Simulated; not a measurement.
# Charge state −1 of Bi_Mg in MgF2 (P4_2/mnm)

One charge state (−1) of a substitutional impurity in MgF2 (P4_2/mnm), run in a cell of 72 host atoms with 1 Mg taken out and 1 Bi put in.

Program: an electronic-structure code. Level of theory: plane-wave PAW DFT, PBEsol; relaxation and single points of a defect supercell at fixed charge in a uniform background. Results are calculated unless marked as measured.

## (1) The structure

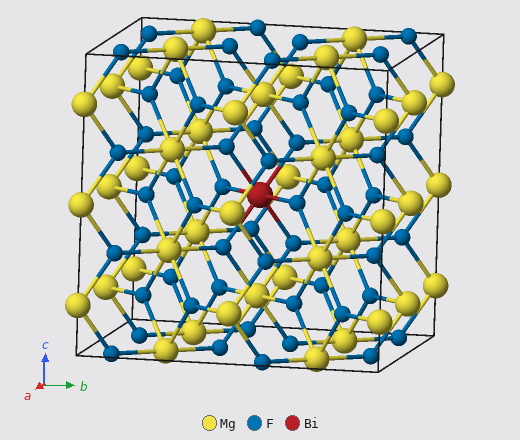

The starting structure, seen slightly off an axis (magnesium yellow, fluorine blue, bismuth red). Some periodic images of atoms are drawn too.

The cell holds 72 atoms: 23 Mg, 48 F and 1 Bi. Cell: a = 9.279 Å, b = 9.279 Å, c = 9.191 Å, α = 90.0°, β = 90.0°, γ = 90.0°. It derives from MgF2 (space group P4_2/mnm). Nearest the centre at fractional (0.500, 0.500, 0.667): Bi68 at 0.00 Å, F15 at 1.99 Å, F71 at 1.99 Å, F28 at 2.00 Å, F54 at 2.00 Å, F34 at 2.00 Å, F48 at 2.00 Å, Mg62 at 3.06 Å. The cell carries charge −1.

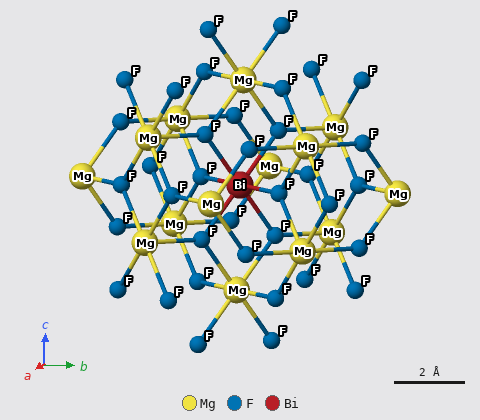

The atoms within 5 Å of the centre.

Known beforehand: the electronic dielectric constant, (2.03, 2.03, 2.06), and the static one, (5.73, 5.73, 4.84), from a response run on this crystal (DFPT, PBEsol) at that run's own cell.

The cell's shortest repeat is 9.2 Å.

## (2) Relaxing the atoms, PBEsol

Random displacements of about 0.05 Å break the site symmetry at the start, so that the relaxation can reach a distorted minimum if there is one. Forces are taken at one point at (¼, ¼, ¼). The cell holds 1 electron more than the neutral one, with a uniform background that keeps it neutral on the whole.

qm1.relax/input.yaml reads:

```yaml
crystal:
  lattice:
    - [9.27873723, 0.0, 0.0]
    - [0.0, 9.27873723, 0.0]
    - [0.0, 0.0, 9.19092355]
  atoms:
    - { symbol: Mg, position: [0.25, 0.25, 0.16666667] }
    - { symbol: Mg, position: [0.0, 0.0, 0.0] }
    - { symbol: F, position: [0.34826869, 0.34826869, 0.0] }
    - { symbol: F, position: [0.40173131, 0.09826869, 0.16666667] }
    - { symbol: F, position: [0.15173131, 0.15173131, 0.0] }
    - { symbol: F, position: [0.09826869, 0.40173131, 0.16666667] }
    - { symbol: Mg, position: [0.25, 0.25, 0.5] }
    - { symbol: Mg, position: [0.0, 0.0, 0.33333333] }
    - { symbol: F, position: [0.34826869, 0.34826869, 0.33333333] }
    - { symbol: F, position: [0.40173131, 0.09826869, 0.5] }
    - { symbol: F, position: [0.15173131, 0.15173131, 0.33333333] }
    - { symbol: F, position: [0.09826869, 0.40173131, 0.5] }
    - { symbol: Mg, position: [0.25, 0.25, 0.83333333] }
    - { symbol: Mg, position: [0.0, 0.0, 0.66666667] }
    - { symbol: F, position: [0.34826869, 0.34826869, 0.66666667] }
    - { symbol: F, position: [0.40173131, 0.09826869, 0.83333333] }
    - { symbol: F, position: [0.15173131, 0.15173131, 0.66666667] }
    - { symbol: F, position: [0.09826869, 0.40173131, 0.83333333] }
    - { symbol: Mg, position: [0.25, 0.75, 0.16666667] }
    - { symbol: Mg, position: [0.0, 0.5, 0.0] }
    - { symbol: F, position: [0.34826869, 0.84826869, 0.0] }
    - { symbol: F, position: [0.40173131, 0.59826869, 0.16666667] }
    - { symbol: F, position: [0.15173131, 0.65173131, 0.0] }
    - { symbol: F, position: [0.09826869, 0.90173131, 0.16666667] }
    - { symbol: Mg, position: [0.25, 0.75, 0.5] }
    - { symbol: Mg, position: [0.0, 0.5, 0.33333333] }
    - { symbol: F, position: [0.34826869, 0.84826869, 0.33333333] }
    - { symbol: F, position: [0.40173131, 0.59826869, 0.5] }
    - { symbol: F, position: [0.15173131, 0.65173131, 0.33333333] }
    - { symbol: F, position: [0.09826869, 0.90173131, 0.5] }
    - { symbol: Mg, position: [0.25, 0.75, 0.83333333] }
    - { symbol: Mg, position: [0.0, 0.5, 0.66666667] }
    - { symbol: F, position: [0.34826869, 0.84826869, 0.66666667] }
    - { symbol: F, position: [0.40173131, 0.59826869, 0.83333333] }
    - { symbol: F, position: [0.15173131, 0.65173131, 0.66666667] }
    - { symbol: F, position: [0.09826869, 0.90173131, 0.83333333] }
    - { symbol: Mg, position: [0.75, 0.25, 0.16666667] }
    - { symbol: Mg, position: [0.5, 0.0, 0.0] }
    - { symbol: F, position: [0.84826869, 0.34826869, 0.0] }
    - { symbol: F, position: [0.90173131, 0.09826869, 0.16666667] }
    - { symbol: F, position: [0.65173131, 0.15173131, 0.0] }
    - { symbol: F, position: [0.59826869, 0.40173131, 0.16666667] }
    - { symbol: Mg, position: [0.75, 0.25, 0.5] }
    - { symbol: Mg, position: [0.5, 0.0, 0.33333333] }
    - { symbol: F, position: [0.84826869, 0.34826869, 0.33333333] }
    - { symbol: F, position: [0.90173131, 0.09826869, 0.5] }
    - { symbol: F, position: [0.65173131, 0.15173131, 0.33333333] }
    - { symbol: F, position: [0.59826869, 0.40173131, 0.5] }
    - { symbol: Mg, position: [0.75, 0.25, 0.83333333] }
    - { symbol: Mg, position: [0.5, 0.0, 0.66666667] }
    - { symbol: F, position: [0.84826869, 0.34826869, 0.66666667] }
    - { symbol: F, position: [0.90173131, 0.09826869, 0.83333333] }
    - { symbol: F, position: [0.65173131, 0.15173131, 0.66666667] }
    - { symbol: F, position: [0.59826869, 0.40173131, 0.83333333] }
    - { symbol: Mg, position: [0.75, 0.75, 0.16666667] }
    - { symbol: Mg, position: [0.5, 0.5, 0.0] }
    - { symbol: F, position: [0.84826869, 0.84826869, 0.0] }
    - { symbol: F, position: [0.90173131, 0.59826869, 0.16666667] }
    - { symbol: F, position: [0.65173131, 0.65173131, 0.0] }
    - { symbol: F, position: [0.59826869, 0.90173131, 0.16666667] }
    - { symbol: Mg, position: [0.75, 0.75, 0.5] }
    - { symbol: Mg, position: [0.5, 0.5, 0.33333333] }
    - { symbol: F, position: [0.84826869, 0.84826869, 0.33333333] }
    - { symbol: F, position: [0.90173131, 0.59826869, 0.5] }
    - { symbol: F, position: [0.65173131, 0.65173131, 0.33333333] }
    - { symbol: F, position: [0.59826869, 0.90173131, 0.5] }
    - { symbol: Mg, position: [0.75, 0.75, 0.83333333] }
    - { symbol: Bi, position: [0.5, 0.5, 0.66666667] }
    - { symbol: F, position: [0.84826869, 0.84826869, 0.66666667] }
    - { symbol: F, position: [0.90173131, 0.59826869, 0.83333333] }
    - { symbol: F, position: [0.65173131, 0.65173131, 0.66666667] }
    - { symbol: F, position: [0.59826869, 0.90173131, 0.83333333] }
  host:
    repeats: [2, 2, 3]
    atoms:
      - { symbol: Mg, position: [0.5, 0.5, 0.5] }
      - { symbol: Mg, position: [0.0, 0.0, 0.0] }
      - { symbol: F, position: [0.69653738, 0.69653738, 0.0] }
      - { symbol: F, position: [0.80346262, 0.19653738, 0.5] }
      - { symbol: F, position: [0.30346262, 0.30346262, 0.0] }
      - { symbol: F, position: [0.19653738, 0.80346262, 0.5] }
total_charge: -1
basis:
  ecutwfc: 420
  xc_grid: 2
hamiltonian:
  xc: pbesol
  pseudopotentials: { kind: paw, paw: { folder: soft_1 }, xc_functional: pbe }
kpoints:
  mp_grid: { grid: [1, 1, 1], shift: [0.25, 0.25, 0.25] }
scf:
  occupations: { method: fixed }
  max_iter: 60
output:
  forces: true
  charged_corrections:
    epsilon: [2.03, 2.03, 2.06]
    static_epsilon: [5.73, 5.73, 4.84]
    defect_position: [0.5, 0.5, 0.666667]
relax:
  f_tol: 0.02
  max_steps: 80
  random_displacement: { amplitude: 0.05, seed: 5596 }
checkpoint:
  write: "../qm1.relax.run"
  compress: false
  write_wavefunctions: true
  write_every: 100000
```

Started as:

```sh
$ dft run input.yaml --threads 4 --pin off --max-ram 7536MiB --backend cpu --events-out ev --progress --plain --runs-dir out
```

Numbers of over 12 decimals in the logs are rounded to 6 here.

The program printed:

```text
[... repeated set-up lines and file paths are left out, and long positions are rounded to six places ...]
Engine: dft, x86_64-unknown-linux-gnu
Pseudopotentials: kind: paw
Pseudopotential: Mg, paw, valence charge 10, recommended cutoff 420 eV (normal), soft_1/Mg.paw
Pseudopotential: F, paw, valence charge 7, recommended cutoff 420 eV (normal), soft_1/F.paw
Pseudopotential: Bi, paw, valence charge 15, recommended cutoff 420 eV (normal), soft_1/Bi.paw
Functional definition: PBEsol
  exchange = pbesol_x
  correlation = pbesol_c
Crystal: 72 atoms, lattice volume = 791.292 Å³
Basis set: ecut = 420 eV, 15483 PW (Γ), exchange–correlation on 128×128×128 points (8 copies of the dense FFT grid, shifted against one another)
Bands: 363, of which v1, the nominal top of the filled ones, is band 291 counted from 1 (290 counted from 0)
Symmetry: 1 space group operations
k-points: 1
Non-local potential: Mg, projectors of the file, l = 0: 3, l = 1: 2, l = 2: 1
Non-local potential: F, projectors of the file, l = 0: 2, l = 1: 2, l = 2: 1
Non-local potential: Bi, projectors of the file, l = 0: 2, l = 1: 2, l = 2: 2, l = 3: 1
PAW form: soft (Blöchl's): semilocal exchange-correlation on the pseudo side does not see the compensation charge
PAW frozen core: Mg, regenerated for the run's functional, and the local potential with it (the file was generated under x = pbe(κ = 0.804, μ = 0.219515), c = pbe(β = 0.066725))
PAW frozen core: F, regenerated for the run's functional, and the local potential with it (the file was generated under x = pbe(κ = 0.804, μ = 0.219515), c = pbe(β = 0.066725))
PAW frozen core: Bi, regenerated for the run's functional, and the local potential with it (the file was generated under x = pbe(κ = 0.804, μ = 0.219515), c = pbe(β = 0.066725))
PAW one-centre angular grid: Mg, 110 points (default); XC on 64 Gauss nodes
PAW one-centre angular grid: F, 110 points (default); XC on 64 Gauss nodes
PAW one-centre angular grid: Bi, 590 points (default); XC on 64 Gauss nodes
Initial density: superposition of atomic densities (chi_scale 0.1, normalization cell, long waves kept (reshape's long-wave potential 0.14 eV rms))
Initial wavefunctions: pseudopotential atomic-orbital guess
Functional: x = pbesol(κ = 0.804, μ = 0.123457), c = pbesol(β = 0.046)
SCF iter   1: F=—  HF=-94765.627601 eV  |F-HF|=—  |Δ(HF+E_count)|=         —  Δρ=1.16e-1  dr2=7.30e1  ethr=3.10e-3  ⟨swp⟩=4.0  Hψ=1133  notcnv=0  defer=69
preconditioner: auto → Resta (q_TF=auto, 2.592 Å⁻¹)  ε∞=3.7  [insulator: Δε(μ)=0.930 eV  Ē_g=13.772 eV  n_scr=250 (ndim 8)  ℏωp=22.6 eV  f_vac=0.003  ε∞_Penn≈3.7]
SCF iter   2: F=—  HF=-94743.448500 eV  |F-HF|=—  |Δ(HF+E_count)|=    2.22e1  Δρ=4.65e-2  dr2=1.53e1  ethr=3.10e-3  ⟨swp⟩=3.0  Hψ=664  notcnv=0  defer=70
SCF iter   3: F=—  HF=-94740.344962 eV  |F-HF|=—  |Δ(HF+E_count)|=    3.10e0  Δρ=1.85e-2  dr2=3.19e0  ethr=2.62e-3  ⟨swp⟩=2.0  Hψ=548  notcnv=0  defer=66
SCF iter   4: F=—  HF=-94739.479133 eV  |F-HF|=—  |Δ(HF+E_count)|=   8.66e-1  Δρ=4.07e-3  dr2=1.60e-1  ethr=5.49e-4  ⟨swp⟩=3.0  Hψ=826  notcnv=0  defer=70
SCF iter   5: F=—  HF=-94739.475372 eV  |F-HF|=—  |Δ(HF+E_count)|=   3.76e-3  Δρ=1.34e-3  dr2=1.17e-2  ethr=2.76e-5  ⟨swp⟩=3.0  Hψ=681  notcnv=0  defer=70
SCF iter   6: F=—  HF=-94739.483800 eV  |F-HF|=—  |Δ(HF+E_count)|=   8.43e-3  Δρ=9.16e-4  dr2=3.67e-3  ethr=2.01e-6  ⟨swp⟩=2.0  Hψ=497  notcnv=0  defer=70
SCF iter   7: F=—  HF=-94739.485023 eV  |F-HF|=—  |Δ(HF+E_count)|=   1.22e-3  Δρ=1.62e-4  dr2=1.50e-4  ethr=6.31e-7  ⟨swp⟩=2.0  Hψ=497  notcnv=0  defer=70
SCF iter   8: F=—  HF=-94739.485250 eV  |F-HF|=—  |Δ(HF+E_count)|=   2.27e-4  Δρ=3.91e-5  dr2=8.27e-6  ethr=2.58e-8  ⟨swp⟩=2.0  Hψ=588  notcnv=0  defer=70
SCF iter   9: F=-94739.485253 eV  HF=-94739.485254 eV  |F-HF|=2.07e-7  |Δ(HF+E_count)|=   4.06e-6  Δρ=1.92e-5  dr2=1.87e-6  ethr=1.42e-9  ⟨swp⟩=4.0  Hψ=1147  notcnv=0
SCF 1 converged in 9 iterations: F = -94739.485253 eV  dr2 = 1.87e-6
  greatest PAW one-centre occupation: 1.000 electrons in one spin orbital (limit 2), on the Mg atom at site 6 (counted from 0), in its partial waves of l = 0
relax step   1: F+E_penalty+E_count = -94739.48525344 eV  Δ(F+E_penalty+E_count) = +0.000e0 eV  max|allowed force component| = 5.729e0 eV/Å  Δτ_max = 0.0000 Å  (9 SCF iters, dr2 threshold 1.00e-5 eV, accepted)
[... the SCF cycles and remarks between the steps are left out from here to the last step ...]
relax step   2: F+E_penalty+E_count = -94743.51035147 eV  Δ(F+E_penalty+E_count) = -4.025e0 eV  max|allowed force component| = 2.333e0 eV/Å  Δτ_max = 0.1975 Å  (24 SCF iters, dr2 threshold 1.00e-4 eV, accepted)
relax step   3: F+E_penalty+E_count = -94745.22375088 eV  Δ(F+E_penalty+E_count) = -1.713e0 eV  max|allowed force component| = 1.471e0 eV/Å  Δτ_max = 0.1984 Å  (15 SCF iters, dr2 threshold 1.00e-4 eV, accepted)
relax step   4: F+E_penalty+E_count = -94746.20257302 eV  Δ(F+E_penalty+E_count) = -9.788e-1 eV  max|allowed force component| = 5.622e-1 eV/Å  Δτ_max = 0.1942 Å  (7 SCF iters, dr2 threshold 1.00e-4 eV, accepted)
relax step   5: F+E_penalty+E_count = -94746.31937055 eV  Δ(F+E_penalty+E_count) = -1.168e-1 eV  max|allowed force component| = 6.988e-1 eV/Å  Δτ_max = 0.2000 Å  (6 SCF iters, dr2 threshold 4.62e-5 eV, accepted)
relax step   6: F+E_penalty+E_count = -94746.68909937 eV  Δ(F+E_penalty+E_count) = -3.697e-1 eV  max|allowed force component| = 4.383e-1 eV/Å  Δτ_max = 0.2000 Å  (6 SCF iters, dr2 threshold 7.13e-5 eV, accepted)
relax step   7: F+E_penalty+E_count = -94746.74649489 eV  Δ(F+E_penalty+E_count) = -5.740e-2 eV  max|allowed force component| = 3.405e-1 eV/Å  Δτ_max = 0.0929 Å  (5 SCF iters, dr2 threshold 7.56e-5 eV, accepted)
relax step   8: F+E_penalty+E_count = -94746.78042552 eV  Δ(F+E_penalty+E_count) = -3.393e-2 eV  max|allowed force component| = 3.412e-1 eV/Å  Δτ_max = 0.2000 Å  (6 SCF iters, dr2 threshold 4.56e-5 eV, accepted)
relax step   9: F+E_penalty+E_count = -94746.83355696 eV  Δ(F+E_penalty+E_count) = -5.313e-2 eV  max|allowed force component| = 2.301e-1 eV/Å  Δτ_max = 0.2000 Å  (6 SCF iters, dr2 threshold 7.02e-5 eV, accepted)
relax step  10: F+E_penalty+E_count = -94746.81790249 eV  Δ(F+E_penalty+E_count) = +1.565e-2 eV  max|allowed force component| = 3.418e-1 eV/Å  Δτ_max = 0.2000 Å  (6 SCF iters, dr2 threshold 2.41e-5 eV, rejected (line search))
relax step  11: F+E_penalty+E_count = -94746.86066457 eV  Δ(F+E_penalty+E_count) = -2.711e-2 eV  max|allowed force component| = 2.682e-1 eV/Å  Δτ_max = 0.0977 Å  (8 SCF iters, accepted)
relax step  12: F+E_penalty+E_count = -94746.86738256 eV  Δ(F+E_penalty+E_count) = -6.718e-3 eV  max|allowed force component| = 1.962e-1 eV/Å  Δτ_max = 0.1000 Å  (5 SCF iters, dr2 threshold 3.27e-5 eV, accepted)
relax step  13: F+E_penalty+E_count = -94746.76360051 eV  Δ(F+E_penalty+E_count) = +1.038e-1 eV  max|allowed force component| = 4.167e-1 eV/Å  Δτ_max = 0.1500 Å  (6 SCF iters, dr2 threshold 2.06e-5 eV, rejected (line search))
relax step  14: F+E_penalty+E_count = -94746.87771652 eV  Δ(F+E_penalty+E_count) = -1.033e-2 eV  max|allowed force component| = 3.089e-2 eV/Å  Δτ_max = 0.0375 Å  (8 SCF iters, accepted)
SCF iter   1: F=—  HF=-94746.877142 eV  |F-HF|=—  |Δ(HF+E_count)|=         —  Δρ=7.02e-4  dr2=3.12e-3  ethr=2.31e-6  ⟨swp⟩=5.0  Hψ=700  notcnv=0  defer=70
SCF iter   2: F=—  HF=-94746.876444 eV  |F-HF|=—  |Δ(HF+E_count)|=   6.98e-4  Δρ=3.27e-4  dr2=4.93e-4  ethr=5.35e-7  ⟨swp⟩=2.0  Hψ=541  notcnv=0  defer=70
SCF iter   3: F=—  HF=-94746.876349 eV  |F-HF|=—  |Δ(HF+E_count)|=   9.52e-5  Δρ=1.05e-4  dr2=5.37e-5  ethr=8.46e-8  ⟨swp⟩=2.0  Hψ=549  notcnv=0  defer=66
SCF iter   4: F=—  HF=-94746.878253 eV  |F-HF|=—  |Δ(HF+E_count)|=   1.90e-3  Δρ=3.48e-5  dr2=5.67e-6  ethr=9.22e-9  ⟨swp⟩=2.0  Hψ=545  notcnv=0  defer=66
SCF iter   5: F=—  HF=-94746.878254 eV  |F-HF|=—  |Δ(HF+E_count)|=   3.06e-7  Δρ=8.01e-6  dr2=3.85e-7  ethr=9.74e-10  ⟨swp⟩=2.0  Hψ=565  notcnv=0  defer=66
SCF iter   6: F=—  HF=-94746.878254 eV  |F-HF|=—  |Δ(HF+E_count)|=   1.29e-7  Δρ=4.59e-6  dr2=1.09e-7  ethr=1.72e-11  ⟨swp⟩=4.0  Hψ=1196  notcnv=0
SCF iter   7: F=-94746.878254 eV  HF=-94746.878254 eV  |F-HF|=1.56e-9  |Δ(HF+E_count)|=   1.31e-8  Δρ=1.04e-6  dr2=6.72e-9  ethr=1.72e-11  ⟨swp⟩=4.0  Hψ=1060  notcnv=0
SCF 15 converged in 7 iterations: F = -94746.878254 eV  dr2 = 6.72e-9
relax step  15: F+E_penalty+E_count = -94746.87825385 eV  Δ(F+E_penalty+E_count) = -5.373e-4 eV  max|allowed force component| = 8.334e-3 eV/Å  Δτ_max = 0.0098 Å  (7 SCF iters, accepted)
NSCF: frozen V_eff on 1 k-points
the band table was solved once a step of the walk had ended and its energy, with any forces and stress, was formed, with the checks that follow a solve (1508 applications of the Hamiltonian). They found nothing against the state; [...]
SCF converged after 7 iterations
Free energy (F): -94746.878254 eV
Harris-Foulkes:  -94746.878254 eV  (|F-HF|=1.56e-9)
Internal energy: -94746.878254 eV  (E = F + TS)
E sigma→0 (E₀):  -94746.878254 eV
Fermi energy:    8.271402 eV
--- Per-component energies (eV) ---
  E_band       = -9494.864919
  E_kinetic    = 11457.340768
  E_local      = -65741.890456  (includes V_loc(G=0)·N_el)
  E_nonlocal   = 9109.067235
  E_hartree    = 23058.879708
  E_xc         = -4445.303452
  E_vxc        = -5678.620124  (∫ρ·V_xc dr)
  E_paw        = -26691.937330  (= ΣΔE_a)
  E_vpaw       = -4758.551459  (= ΣTr[D̂ρ^β])
  E_aug_tail   = 0.029334  (compensation charges beyond the density's cutoff)
  E_ewald      = -41496.544937
  E_core_change = 3.480875  (= ΣΔE_core)
  E_smearing   = -0.000000  (= −TS)
  E_closure    = 0.000000  (closes the sum)
  E_deformation_potential = -13.175650  (in the stress; not in F)
  Σ components = -94746.878254   (vs F -94746.878254, Δ=0.00e0)
--- Forces (eV/Å), atoms counted from 1 ---
  atom   1  Mg    -0.00168245     0.00086758     0.00028110
  atom   2  Mg    -0.00051625     0.00292542     0.00114809
  [... 12 atoms left out ...]
  atom  15  F      0.00833465     0.00257506    -0.00175892
  [... 12 atoms left out ...]
  atom  28  F     -0.00003104     0.00774191     0.00473076
  [... 5 atoms left out ...]
  atom  34  F      0.00232465    -0.00213106    -0.00257269
  atom  35  F     -0.00070202     0.00164697    -0.00195913
  [... 12 atoms left out ...]
  atom  48  F     -0.00146989     0.00161428     0.00340267
  [... 5 atoms left out ...]
  atom  54  F     -0.00095193     0.00822551    -0.00489445
  [... 1 atom left out ...]
  atom  56  Mg    -0.00048062     0.00222482    -0.00435166
  [... 5 atoms left out ...]
  atom  62  Mg     0.00232729    -0.00294028     0.00461563
  [... 5 atoms left out ...]
  atom  68  Bi     0.00618990    -0.00156690    -0.00318105
  [... 2 atoms left out ...]
  atom  71  F     -0.00612461    -0.00517764    -0.00009951
  [... 1 atom left out ...]
  max |Σ_I F_I| component: 5.95e-5 eV/Å
--- Charged-cell corrections in eV (Makov–Payne, q = -1.000 e, ε = [5.730, 5.730, 4.840]) ---
  F (periodic)     = -94746.878254  (uncorrected; the corrections below are reported, never added to it)
  E_corr1          = +0.406973  (monopole, q²α_M/2ε̄L, of the cell on which ε is isotropic)
  F Makov-Payne    = -94746.471281  (F + E_corr1; no measured alignment; for a localised charge, not one spread in a band: unchecked)
  no potential alignment in this run, which stands beside a crystal: run the host's input off dft write-host-input, and read the two finished runs by dft place-levels (neither reads a slab, a wire or a sheet, whose cell leaves a vacuum)
--- Band table (eV) ---
  k-point 0: bands = ["-68.0699", "-68.0606", "-68.0586", "-68.0324", [... 355 left out ...] "18.1957", "18.2193", "18.2542", "18.3051"]
--- Relaxed structure (15 steps of the walk, 13 accepted, 0 SCFs on fresh bases) ---
  F+E_penalty+E_count = -94746.87825385 eV   max|allowed force component| = 8.334e-3 eV/Å
  atoms:
    - { symbol: Mg, position: [0.248843, 0.243852, 0.166618] }
    - { symbol: Mg, position: [0.001728, -0.000663, 0.001674] }
    [... 12 atoms left out ...]
    - { symbol: F, position: [0.313503, 0.355031, 0.666678] }
    [... 12 atoms left out ...]
    - { symbol: F, position: [0.363962, 0.578888, 0.444022] }
    [... 5 atoms left out ...]
    - { symbol: F, position: [0.364913, 0.580419, 0.888916] }
    - { symbol: F, position: [0.141545, 0.656566, 0.666915] }
    [... 12 atoms left out ...]
    - { symbol: F, position: [0.617521, 0.394062, 0.462740] }
    [... 5 atoms left out ...]
    - { symbol: F, position: [0.617316, 0.393165, 0.870894] }
    [... 1 atom left out ...]
    - { symbol: Mg, position: [0.505069, 0.489362, 0.009833] }
    [... 5 atoms left out ...]
    - { symbol: Mg, position: [0.504967, 0.489317, 0.323215] }
    [... 5 atoms left out ...]
    - { symbol: Bi, position: [0.472811, 0.559020, 0.666447] }
    [... 2 atoms left out ...]
    - { symbol: F, position: [0.692026, 0.660991, 0.666765] }
    [... 1 atom left out ...]
```

Wall time 2 min (4 threads of Intel Xeon Platinum 8375C at 2.90GHz (Ice Lake), shared host); peak memory 1.9 GiB; 7.2 min of CPU time.

(Part 1 of 2 ends here.)

[Logs are printed without paths, hosts, clocks, repeated set-up lines and the standing remarks that a program may print on its own settings, such as how far it seeks lower states.]

[Hosts, paths, dates, database ids (printed as entryN), source tags and the programs' standing remarks are cut or masked in the printed files.]

[A defect's name tells the site on which it was built; relaxed atoms can leave that site.]

[For some hosts the program warned that the k-mesh of the response run may be too coarse for force constants and the static dielectric constant; such warnings are not shown here.]
